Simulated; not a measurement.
## STM study: Monolayer VSe2

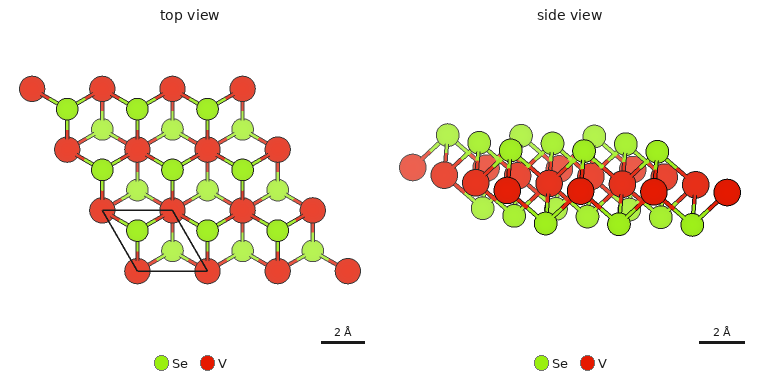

The relaxed structure from above and from the side.

All numbers here come from an electronic-structure code, DFT PBE+D3(BJ), scalar-relativistic, plane waves, PAW. Cutoff 420 eV, 24 × 24 k-points, Gaussian smearing 0.05 eV, dipole correction. Collinear spin; the stability of this spin state wasn't checked. No Hubbard term, so a correlated insulator may come out metallic. The run warns that the functional's potential is rough in the thin density of the vacuum, where the tip is; weak contrasts and barriers may feel it.

Model: Tersoff–Hamann, s-wave tip, no tip–sample forces. Bias windows are sharp sums over the levels of the k mesh.

```cif
data_structure
_symmetry_space_group_name_H-M 'P 1'
_symmetry_Int_Tables_number 1
_cell_length_a 3.2969
_cell_length_b 3.2969
_cell_length_c 21.1731
_cell_angle_alpha 90.000
_cell_angle_beta 90.000
_cell_angle_gamma 120.000
_cell_volume 199.31
loop_
_atom_site_label
_atom_site_type_symbol
_atom_site_fract_x
_atom_site_fract_y
_atom_site_fract_z
_atom_site_occupancy
Se1 Se 0.66667 0.33333 0.42507 1
V1 V 0.00000 0.00000 0.50000 1
Se2 Se 0.33333 0.66667 0.57493 1
```

The last single point, restarted from the relaxation's density, took 4.7 min on 1 thread of Arm Neoverse N1 (shared host), peak memory 0.76 GiB.

### 1. Spin contrast

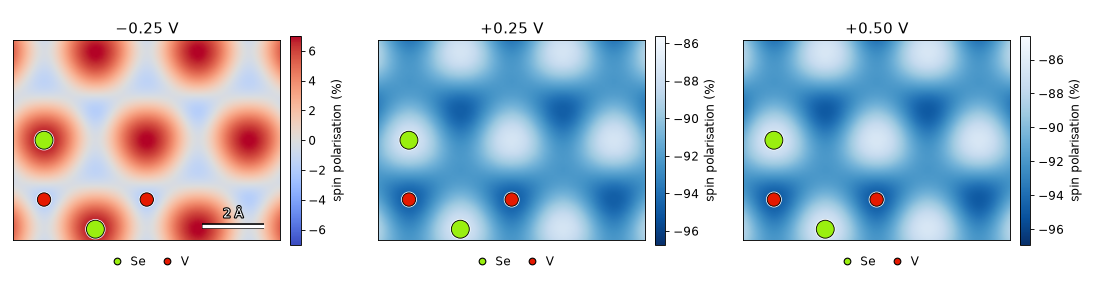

Spin polarisation (up minus down, over the sum) of the tunnelling density 4.4 Å above this surface.

> What would a spin-polarised tip see, and which atoms carry the moments?

At −0.25 V the plane average is +2 %, from −2 % over the sites above the V atoms 1.6 Å below the top plane to +7 % over the top Se atoms. At +0.25 V the plane average is −91 %, from −95 % over the sites above the V atoms 1.6 Å below the top plane to −88 % over the top Se atoms. At +0.50 V the plane average is −91 %, from −95 % over the sites above the V atoms 1.6 Å below the top plane to −87 % over the top Se atoms. Plane averages at the other biases: +26 % at −2.00 V, +68 % at −1.00 V, +73 % at −0.50 V, +32 % at +1.00 V and −26 % at +1.50 V. The cell's net moment is 0.5 μB; by Löwdin projection the uppermost moment is +0.6 μB on one V atom (1.6 Å below the top).

### 2. One image

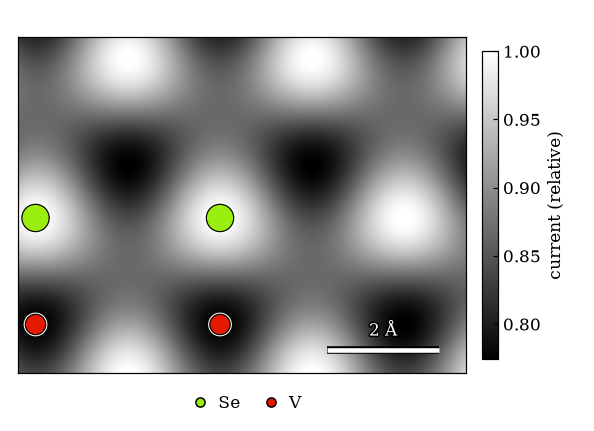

Constant-height image 4.5 Å above the topmost atom of this surface, sample bias −1.00 V. The atoms seen from above are drawn over one corner (deeper ones smaller).

> Assign the bright and dark features to the surface structure.

The brightest spots lie over the top Se atoms; the darkest points are over the sites above the V atoms 1.6 Å below the top plane. The brightest point carries 1.3 times the current of the darkest.

### 3. Approach curves

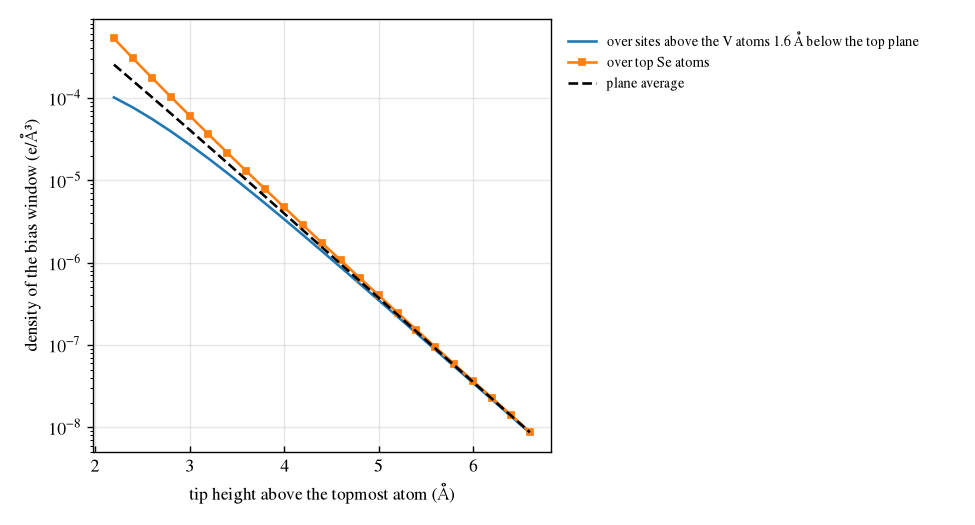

Approach curves over this surface at a sample bias of +0.50 V.

> Estimate the decay constant and the apparent barrier, and compare with the vacuum level, which the run puts 4.95 eV above zero bias.

Near 4 Å the plane average falls as exp(−2.36 z/Å), a factor of 11 per ångström, which gives an apparent barrier of 5.3 eV (0.952 eV Å² times the slope squared). The upper edge of the window lies 4.45 eV under the vacuum level. The apparent barrier is above 4.45 eV. At 4 Å the 0.25 eV of states nearest the upper edge carry 22 % of the density. The value exceeds even the 4.95 eV between the vacuum level and the deepest states of the window, so their depth alone doesn't explain it. States away from the zone centre decay faster, since their momentum along the surface adds to the barrier, and that may account for the rest.

### 4. Barrier map

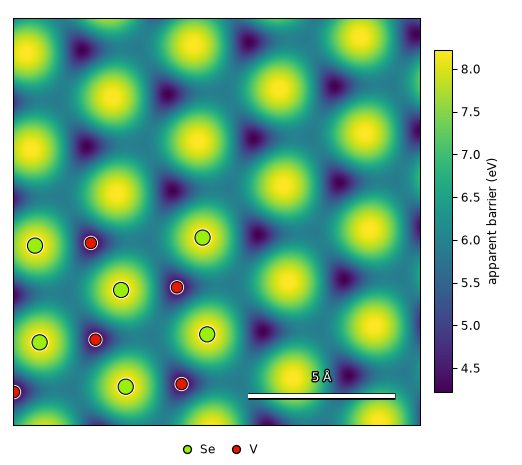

Map of the apparent barrier height, 0.952 eV Å² × (d ln I/dz)², 3.0 Å above this surface at −0.25 V; lighter colours are higher.

> Where is the apparent barrier highest and lowest, and over what range?

It is highest, 8.2 eV, over the top Se atoms, and lowest, 4.2 eV, over the sites above the V atoms 1.6 Å below the top plane. The vacuum level lies 4.95 eV above zero bias. The high values lie on or round the bright spots: there the density falls fastest, as the corrugation dies out with height.
